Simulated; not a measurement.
# HfO2 (P2_1/c): the host for defect calculations

Aim: the runs on the perfect crystal HfO2 (P2_1/c) that a defect calculation needs first.

Method: plane-wave PAW DFT, r2SCAN; relaxation of the host's cell and atoms; PAW set soft_1, in the first sound run; inputs show where later runs differ.

## 1. Starting point

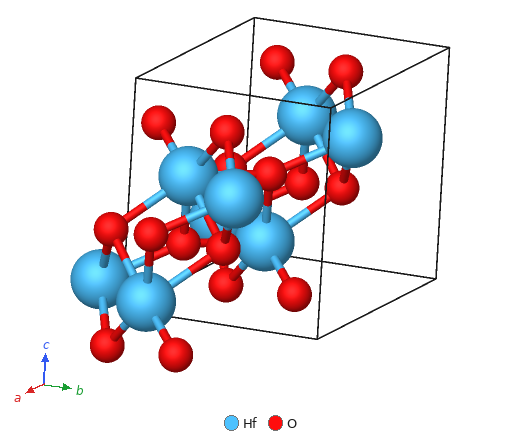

The starting structure, seen slightly off an axis (hafnium blue, oxygen red). 2×1×1 cells are drawn.

## 2. Host cell relaxation

Lattice and positions are set free, within the symmetry that the program keeps.

cell/input.yaml

```yaml
crystal:
  lattice:
    - [5.094175, 0.0, 0.0]
    - [0.0, 5.1506447, 0.0]
    - [-0.876169, 0.0, 5.2029535]
  atoms:
    - { symbol: Hf, position: [0.27613578, 0.45806468, 0.70790733] }
    - { symbol: Hf, position: [0.72386422, 0.95806468, 0.79209267] }
    - { symbol: Hf, position: [0.72386422, 0.54193532, 0.29209267] }
    - { symbol: Hf, position: [0.27613578, 0.04193532, 0.20790733] }
    - { symbol: O, position: [0.44799782, 0.74252595, 0.97857799] }
    - { symbol: O, position: [0.55200218, 0.24252595, 0.52142201] }
    - { symbol: O, position: [0.55200218, 0.25747405, 0.02142201] }
    - { symbol: O, position: [0.44799782, 0.75747405, 0.47857799] }
    - { symbol: O, position: [0.06836078, 0.33075888, 0.34625278] }
    - { symbol: O, position: [0.93163922, 0.83075888, 0.15374722] }
    - { symbol: O, position: [0.93163922, 0.66924112, 0.65374722] }
    - { symbol: O, position: [0.06836078, 0.16924112, 0.84625278] }
basis:
  ecutwfc: 500
  xc_grid: 2
hamiltonian:
  xc: r2scan
  pseudopotentials: { kind: paw, paw: { folder: soft_1 } }
kpoints:
  mp_grid: { grid: [6, 6, 6] }
scf:
  occupations: { method: fixed }
  max_iter: 100
relax:
  f_tol: 0.005
  max_steps: 60
  cell: {}
output:
  forces: true
  stress: true
checkpoint:
  write: "../cell.run"
  compress: false
  write_wavefunctions: false
  write_every: 100000
```

Run with:

```console
$ dft run input.yaml --threads 32 --pin off --max-ram 131891MiB --backend cuda --events-out ev --progress --plain --runs-dir out
```

Numbers of over 12 decimals in the logs are rounded to 6 here.

Log:

```text
[... repeated set-up lines and file paths are left out, and long positions are rounded to six places ...]
Engine: dft, aarch64-unknown-linux-gnu
Pseudopotentials: kind: paw
Pseudopotential: Hf, paw, valence charge 26, recommended cutoff 500 eV (meta_gga), soft_1/Hf.paw
Pseudopotential: O, paw, valence charge 6, recommended cutoff 500 eV (meta_gga), soft_1/O.paw
Functional definition: r2SCAN
  parameter k0 = 0.174
  parameter k1 = 0.065
  parameter a1 = 4.9479
  exchange = r2scan_x(k0 = k0, k1 = k1, a1 = a1)
  correlation = r2scan_c
[...]
Crystal: 12 atoms, lattice volume = 136.517 Å³
Basis set: ecut = 500 eV, 3489 PW (Γ), exchange–correlation on 80×80×80 points (8 copies of the dense FFT grid, shifted against one another)
Bands: 92, of which v1, the nominal top of the filled ones, is band 76 counted from 1 (75 counted from 0)
Symmetry: 4 space group operations
Space group: P21/c (ITA 14), of the structure as read, at distance tolerance 5.1e-5 Å
k-points: 80 of 216
Non-local potential: Hf, projectors of the file, l = 0: 3, l = 1: 2, l = 2: 2, l = 3: 3
Non-local potential: O, projectors of the file, l = 0: 2, l = 1: 2, l = 2: 1
PAW form: soft (Blöchl's): semilocal exchange-correlation on the pseudo side does not see the compensation charge
PAW frozen core: Hf, regenerated for the run's functional (the file was generated under x = pbe(κ = 0.804, μ = 0.219515), c = pbe(β = 0.066725))
PAW frozen core: O, regenerated for the run's functional (the file was generated under x = pbe(κ = 0.804, μ = 0.219515), c = pbe(β = 0.066725))
PAW one-centre angular grid: Hf, 974 points (default); XC on 224 Gauss nodes
PAW one-centre angular grid: O, 302 points (default); XC on 160 Gauss nodes
Initial density: superposition of atomic densities (chi_scale 0.1, normalization cell, long waves kept (reshape's long-wave potential 0.02 eV rms))
Initial wavefunctions: pseudopotential atomic-orbital guess
[...]
Functional: x = r2scan, c = r2scan; τ floored in thin density (d = 2e-4 eV/Å³)
SCF iter   1: F=—  HF=-67509.811983 eV  |Δ(HF+E_count)|=         —  Δρ=8.95e-2  dr2=8.56e0  dr2_τ=6.82e-1  Hψ=20890
preconditioner: auto → Resta (q_TF=auto, 2.778 Å⁻¹)  ε∞=4.5  [insulator: Δε(μ)=3.808 eV  Ē_g=20.262 eV  n_scr=48 (ndim 8)  ℏωp=38.1 eV  f_vac=0.007  ε∞_Penn≈4.5]
SCF iter   2: F=—  HF=-67508.844637 eV  |Δ(HF+E_count)|=   9.67e-1  Δρ=4.52e-2  dr2=2.42e0  dr2_τ=1.63e-1  Hψ=14689
[...]
SCF iter  11: F=-67508.610041 eV  HF=-67508.610041 eV  |Δ(HF+E_count)|=   6.67e-8  Δρ=3.16e-6  dr2=9.65e-9  dr2_τ=1.59e-9  Hψ=25924
SCF 1 converged in 11 iterations: F = -67508.610041 eV  dr2 = 9.65e-9
  greatest PAW one-centre occupation: 0.999 electrons in one spin orbital (limit 2), on the Hf atom at site 1 (counted from 0), in its partial waves of l = 3
relax step   1: F+E_penalty+E_count = -67508.61004110 eV  Δ(F+E_penalty+E_count) = +0.000e0 eV  max|allowed force component| = 8.328e-2 eV/Å  Δτ_max = 0.0000 Å  P = +3.856 GPa  Ω = 136.517 Å³  (11 SCF iters, dr2 threshold 1.00e-7 eV, accepted)
[... the SCF cycles and remarks between the steps are left out from here to the last step ...]
relax step   2: F+E_penalty+E_count = -67508.63164200 eV  Δ(F+E_penalty+E_count) = -2.160e-2 eV  max|allowed force component| = 2.830e-2 eV/Å  Δτ_max = 0.0036 Å  P = -0.763 GPa  Ω = 138.987 Å³  energy of the carried Pulay correction = -1.564e-3 eV  (7 SCF iters, dr2 threshold 1.20e-6 eV, accepted)
relax step   3: F+E_penalty+E_count = -67508.63301022 eV  Δ(F+E_penalty+E_count) = -1.368e-3 eV  max|allowed force component| = 2.207e-2 eV/Å  Δτ_max = 0.0031 Å  P = -0.063 GPa  Ω = 138.565 Å³  energy of the carried Pulay correction = -1.299e-3 eV  (5 SCF iters, dr2 threshold 1.20e-6 eV, accepted)
relax step   4: F+E_penalty+E_count = -67508.63325558 eV  Δ(F+E_penalty+E_count) = -2.454e-4 eV  max|allowed force component| = 7.352e-3 eV/Å  Δτ_max = 0.0014 Å  P = +0.052 GPa  Ω = 138.513 Å³  energy of the carried Pulay correction = -1.267e-3 eV  (5 SCF iters, dr2 threshold 1.24e-7 eV, accepted)
relax step   5: F+E_penalty+E_count = -67508.63340378 eV  Δ(F+E_penalty+E_count) = -1.482e-4 eV  max|allowed force component| = 6.172e-3 eV/Å  Δτ_max = 0.0054 Å  P = +0.030 GPa  Ω = 138.496 Å³  energy of the carried Pulay correction = -1.256e-3 eV  (6 SCF iters, dr2 threshold 2.52e-8 eV, accepted)
relax step   6: F+E_penalty+E_count = -67508.63358462 eV  Δ(F+E_penalty+E_count) = -1.808e-4 eV  max|allowed force component| = 1.846e-3 eV/Å  Δτ_max = 0.0097 Å  P = -0.003 GPa  Ω = 138.457 Å³  energy of the carried Pulay correction = -1.231e-3 eV  (7 SCF iters, dr2 threshold 8.54e-9 eV, accepted)
[...]
iter 1 solved again at ethr=2.71e-8 eV; its pass at ethr=3.10e-3 eV (dr2=4.12e-5 eV) is discarded
SCF iter   1: F=—  HF=-67508.634137 eV  |Δ(HF+E_count)|=         —  Δρ=6.46e-5  dr2=3.37e-7  dr2_τ=1.10e-6  Hψ=46508
[...]
SCF iter   2: F=—  HF=-67508.634750 eV  |Δ(HF+E_count)|=   6.13e-4  Δρ=3.33e-5  dr2=9.86e-8  dr2_τ=4.67e-7  Hψ=12273
SCF iter   3: F=—  HF=-67508.634752 eV  |Δ(HF+E_count)|=   1.89e-6  Δρ=5.43e-6  dr2=7.82e-9  dr2_τ=8.91e-9  Hψ=11358
SCF iter   4: F=—  HF=-67508.634752 eV  |Δ(HF+E_count)|=   2.29e-8  Δρ=1.00e-6  dr2=9.02e-10  dr2_τ=2.58e-10  Hψ=12638
SCF iter   5: F=—  HF=-67508.634752 eV  |Δ(HF+E_count)|=  3.35e-10  Δρ=4.41e-7  dr2=1.49e-10  dr2_τ=6.62e-11  Hψ=13587
SCF iter   6: F=-67508.634752 eV  HF=-67508.634752 eV  |Δ(HF+E_count)|=  2.47e-10  Δρ=2.38e-7  dr2=6.05e-11  dr2_τ=7.27e-12  Hψ=33236
SCF 7 converged in 6 iterations: F = -67508.634752 eV  dr2 = 6.05e-11
relax step   7: F+E_penalty+E_count = -67508.63475212 eV  Δ(F+E_penalty+E_count) = -1.167e-3 eV  max|allowed force component| = 1.858e-3 eV/Å  Δτ_max = 0.0000 Å  P = -0.010 GPa  Ω = 138.457 Å³  stress off target by 2.40e-2 GPa  SCF on the basis re-selected at this cell (its energy is not comparable with the rows above)  (6 SCF iters)
basis re-selected at this cell: Δ(F+E_penalty+E_count) = -1.167e-3 eV, ΔP = -0.008 GPa vs the last step (what re-selecting the basis moved, of the pressure what is left beyond the Pulay correction that the steps carried, after the strain that the cell walked [...]
SCF converged after 6 iterations
Free energy (F): -67508.634752 eV
Harris-Foulkes:  -67508.634752 eV  (|F-HF|=1.46e-11)
Internal energy: -67508.634752 eV  (E = F + TS)
E sigma→0 (E₀):  -67508.634752 eV
Fermi energy:    12.593726 eV
--- Per-component energies (eV) ---
  E_band       = -281.798795
  E_kinetic    = 2982.557633
  E_local      = -29581.005669  (includes V_loc(G=0)·N_el)
  E_nonlocal   = 659.181996
  E_hartree    = 14063.594500
  E_xc         = -1578.985213
  E_vxc        = -1943.338305  (∫ρ·V_xc dr)
  E_paw        = -32213.066501  (= ΣΔE_a)
  E_vpaw       = -633.930830  (= ΣTr[D̂ρ^β])
  E_aug_tail   = 0.002523  (compensation charges beyond the density's cutoff)
  E_vtau       = 107.544835  (kinetic-family band-sum trace: ∫τ·v_τ [+ j·A + Jᵃ·Aᵃ] dr)
  E_ewald      = -21841.944708
  E_core_change = 1.030687  (= ΣΔE_core)
  E_smearing   = -0.000000  (= −TS)
  E_closure    = -0.000000  (closes the sum)
  Σ components = -67508.634752   (vs F -67508.634752, Δ=0.00e0)
--- Forces (eV/Å), atoms counted from 1 ---
  atom   1  Hf     0.00116126    -0.00064628     0.00007925
  atom   2  Hf    -0.00116126    -0.00064628    -0.00007925
  atom   3  Hf    -0.00116126     0.00064628    -0.00007925
  atom   4  Hf     0.00116126     0.00064628     0.00007925
  atom   5  O      0.00005396    -0.00060932    -0.00029508
  atom   6  O     -0.00005396    -0.00060932     0.00029508
  [... 6 more lines of this table ...]
  max |Σ_I F_I| component: 4.34e-19 eV/Å
--- Stress (GPa, compression-positive) ---
       -0.018105       0.000000      -0.008184
        0.000000      -0.000043       0.000000
       -0.008172       0.000000      -0.012551
  P = ⅓ Tr σ = -0.0102 GPa (-0.102 kbar)
--- Band table (eV; the first three rows and the last of 80) ---
  k-point 0: bands = ["-49.3751", "-49.3545", "-49.3513", "-49.3505", "-17.7686", "-17.7371", "-17.7138", "-17.5115", "-17.4375", [... rest cut ...]
  k-point 1: bands = ["-49.3737", "-49.3555", "-49.3513", "-49.3509", "-17.7500", "-17.7080", "-17.6994", "-17.5303", "-17.4590", [... rest cut ...]
--- Relaxed structure (6 steps of the walk, 6 accepted, 1 SCFs on fresh bases) ---
  F+E_penalty+E_count = -67508.63475212 eV   max|allowed force component| = 1.858e-3 eV/Å   (the final SCF, on the basis selected at the relaxed cell)
  cell:  # Å, volume = 138.4568 Å³
    - [5.114725, 0.0, 0.00439096]
    - [0.0, 5.181314, 0.0]
    - [-0.875219, 0.0, 5.223838]
  atoms:
    - { symbol: Hf, position: [0.276177, 0.458173, 0.708261] }
    - { symbol: Hf, position: [0.723823, 0.958173, 0.791739] }
    - { symbol: Hf, position: [0.723823, 0.541827, 0.291739] }
    - { symbol: Hf, position: [0.276177, 0.041827, 0.208261] }
    - { symbol: O, position: [0.447997, 0.742372, 0.978422] }
    - { symbol: O, position: [0.552003, 0.242372, 0.521578] }
  [... 6 more lines of this table ...]
```

It took 7.8 s on 1 × NVIDIA GB200 with 32 threads of Arm Neoverse V2, shared host; peak memory 1.1 GiB.

Relaxation path:

```
step  energy less that of the first step (eV)  largest force component (eV/Å)  pressure (GPa)  volume (Å³)
   1                                   0.0000                          0.0833            3.86       136.52
   2                                  -0.0216                          0.0283           -0.76       138.99
   3                                  -0.0230                          0.0221           -0.06       138.56
   4                                  -0.0232                          0.0074            0.05       138.51
   5                                  -0.0234                          0.0062            0.03       138.50
   6                                  -0.0235                          0.0018            0.00       138.46
  7*                                  -0.0247                          0.0019           -0.01       138.46
```

Relaxation steps marked * repeat the geometry before them on a plane-wave basis chosen anew for their cell, so energy and pressure can jump there.

Forces are held to the 4 operations that the run works with; a distortion that breaks them can't arise in this run.

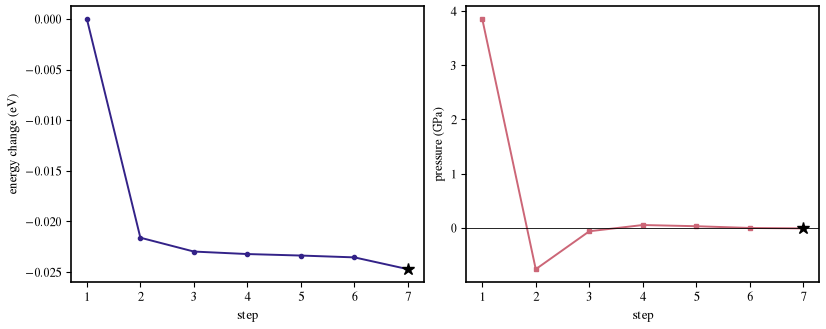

Energy and pressure along the relaxation. Stars mark steps on a basis chosen anew.

```
     cell as run  before  after  change
           a (Å)   5.094  5.115  +0.4 %
           b (Å)   5.151  5.181  +0.6 %
           c (Å)   5.276  5.297  +0.4 %
           β (°)   99.56  99.46  -0.1 %
volume (Å³/atom)   11.38  11.54  +1.4 %
```

The atoms that moved most (Å, as changes of fractional coordinates times the final cell):

```
atom      dx      dy      dz  length
  O9   0.010   0.014  -0.010   0.020
 O10  -0.010   0.014   0.010   0.020
 O12   0.010  -0.014  -0.010   0.020
 O11  -0.010  -0.014   0.010   0.020
```

This step gave:

```
pressure : -0.01023 GPa
```

The relaxation ends with a largest force component of 0.0019 eV/Å and a pressure of -0.01 GPa.

## 3. Dielectric tensors of the host

The response to a uniform electric field gives the electronic dielectric tensor.

This step: plane-wave PAW DFPT, PBEsol; dielectric tensors, Born charges and zone-centre modes of the host; PAW set soft_1.

eps/input.yaml

```yaml
crystal:
  lattice:
    - [5.1147252449, 0.0, 0.0043909604]
    - [0.0, 5.1813143374, 0.0]
    - [-0.8752188019, 0.0, 5.2238375711]
  atoms:
    - { symbol: Hf, position: [0.2761773384, 0.4581728403, 0.7082614185] }
    - { symbol: Hf, position: [0.7238226616, 0.9581728403, 0.7917385815] }
    - { symbol: Hf, position: [0.7238226616, 0.5418271597, 0.2917385815] }
    - { symbol: Hf, position: [0.2761773384, 0.0418271597, 0.2082614185] }
    - { symbol: O, position: [0.4479969725, 0.7423715742, 0.9784219222] }
    - { symbol: O, position: [0.5520030275, 0.2423715742, 0.5215780778] }
    - { symbol: O, position: [0.5520030275, 0.2576284258, 0.0215780778] }
    - { symbol: O, position: [0.4479969725, 0.7576284258, 0.4784219222] }
    - { symbol: O, position: [0.0699426689, 0.3334753591, 0.3442632163] }
    - { symbol: O, position: [0.9300573311, 0.8334753591, 0.1557367837] }
    - { symbol: O, position: [0.9300573311, 0.6665246409, 0.6557367837] }
    - { symbol: O, position: [0.0699426689, 0.1665246409, 0.8442632163] }
basis:
  ecutwfc: 420
hamiltonian:
  xc: pbesol
  pseudopotentials: { kind: paw, paw: { folder: soft_1 }, xc_functional: pbe }
kpoints:
  mp_grid: { grid: [5, 5, 5] }
scf:
  occupations: { method: fixed }
  max_iter: 100
phonons:
  method: dfpt
  dielectric: true
  rigid_motions: translations
```

Log:

```text
[...]
Crystal: 12 atoms, lattice volume = 138.457 Å³
Basis set: ecut = 420 eV, 2703 PW (Γ), exchange–correlation on 72×72×72 points (8 copies of the dense FFT grid, shifted against one another)
Bands: 92, of which v1, the nominal top of the filled ones, is band 76 counted from 1 (75 counted from 0)
Symmetry: 4 space group operations
k-points: 63 of 125 (irreducible under 1 space group operation, time reversal used)
[...]
SCF iter   1: F=—  HF=-66907.247310 eV  |Δ(HF+E_count)|=         —  Δρ=9.31e-2  dr2=9.73e0  Hψ=16602
[...]
SCF iter   2: F=—  HF=-66905.007605 eV  |Δ(HF+E_count)|=    2.24e0  Δρ=4.13e-2  dr2=2.20e0  Hψ=11534
[...]
SCF iter  14: F=-66904.251193 eV  HF=-66904.251193 eV  |Δ(HF+E_count)|=  2.91e-11  Δρ=1.45e-7  dr2=2.06e-11  Hψ=42076
SCF 1 converged in 14 iterations: F = -66904.251193 eV  dr2 = 2.06e-11
[...]
the response reads at least the filled bands of the reference SCF and the lowest empty band at each k-point, and that SCF's band table does not vouch for those bands. The notice of the band table in this run's record says why
[...]
NSCF: frozen V_eff on 1 k-points
[...]
concurrent solve slots: 20 of 32 are kept, ahead of what memory takes: no pass of the eigensolver takes more rounds on 20
[...]
DFPT response loops at q = (0, 0, 0) (fractional): preconditioner auto → Resta (q_TF=auto, 2.771 Å⁻¹)  ε∞=3.9 (no band partly filled); β = 1.00, the filter's whole step (`scf.mixing.beta` (0.50) is not read by the response loops at its default; [...]
[...]
DFPT response loops at Γ: preconditioner auto → Resta (q_TF=auto, 2.771 Å⁻¹)  ε∞=3.9 (no band partly filled); β = 1.00, the filter's whole step (`scf.mixing.beta` (0.50) is not read by the response loops at its default; [...]
[...]
SCF 1 converged in 5 iterations: F = -66903.964366 eV  dr2 = 8.75e-8
[...]
SCF converged after 14 iterations
[...]
241.54      1             0.7977
        247.25      1             0.0000
        247.29      1            18.1994
        303.83      1            65.5842
        313.95      1             0.0000
        321.50      1            26.9193
        322.73      1             0.0000
        331.45      1            32.6768
        367.87      1             0.0000
        377.18      1            40.1051
        381.26      1             0.0000
        395.31      1            31.4854
        476.12      1             0.0000
        485.94      1            13.4648
        494.03      1            20.3908
        496.58      1             0.0000
        529.34      1             0.0000
        551.73      1             0.0000
        584.09      1            13.1376
        610.53      1             0.0000
        633.71      1             0.0428
        645.60      1             0.0000
        711.45      1            15.2501
        750.17      1             0.0000
  optical modes at Γ + LO–TO along q̂ = [1.0000, 0.0000, 0.0000]:
      ω (cm⁻¹)  modes    IR ((D/Å)²/amu)
        113.00      1             0.0000
        124.94      1             0.0000
        126.26      1             0.0725
        126.81      1             0.0000
        142.63      1             0.0000
        160.35      1             0.0000
        176.68      1             1.1864
        235.06      1             0.0000
        238.35      1             2.8120
        242.34      1             3.0668
        247.25      1             0.0000
        247.29      1            18.1994
        313.95      1             0.0000
        321.49      1            26.2678
        322.73      1             0.0000
        331.45      1            32.6768
[...]
optical modes at Γ + LO–TO along q̂ = [0.0000, 1.0000, 0.0000]:
      ω (cm⁻¹)  modes    IR ((D/Å)²/amu)
[...]
optical modes at Γ + LO–TO along q̂ = [0.0000, 0.0000, 1.0000]:
      ω (cm⁻¹)  modes    IR ((D/Å)²/amu)
[...]
485.94      1            13.4648
        487.28      1            19.8982
        496.58      1             0.0000
        529.34      1             0.0000
        551.73      1             0.0000
        584.09      1            13.1376
        610.53      1             0.0000
        626.61      1            77.2964
        633.71      1             0.0428
        645.60      1             0.0000
        713.69      1            17.6748
        750.17      1             0.0000
```

It took 19 s on 1 × NVIDIA GB200 with 32 threads; peak memory 4.5 GiB; 3.6 min of CPU time.

Electronic dielectric tensor:

```
5.04 0.00 0.14
0.00 5.06 0.00
0.14 0.00 4.74
```

Static dielectric tensor:

```
21.35  0.00  1.58
 0.00 19.46  0.00
 1.58  0.00 15.71
```

The principal values of the electronic dielectric tensor are 4.68, 5.06 and 5.09. The principal values of the static dielectric tensor are 15.30, 19.46 and 21.76.

[end of part 1 of 2]

[Logs are printed without paths, hosts, clocks, repeated set-up lines and the standing remarks that a program may print on its own settings, such as how far it seeks lower states.]

[Hosts, paths, dates, database ids (printed as entryN), source tags and the programs' standing remarks are cut or masked in the printed files.]

[Runs of the host that timed out are not shown.]

[For some hosts the program warned that the k-mesh of the response run may be too coarse for force constants and the static dielectric constant; such warnings are not always shown.]
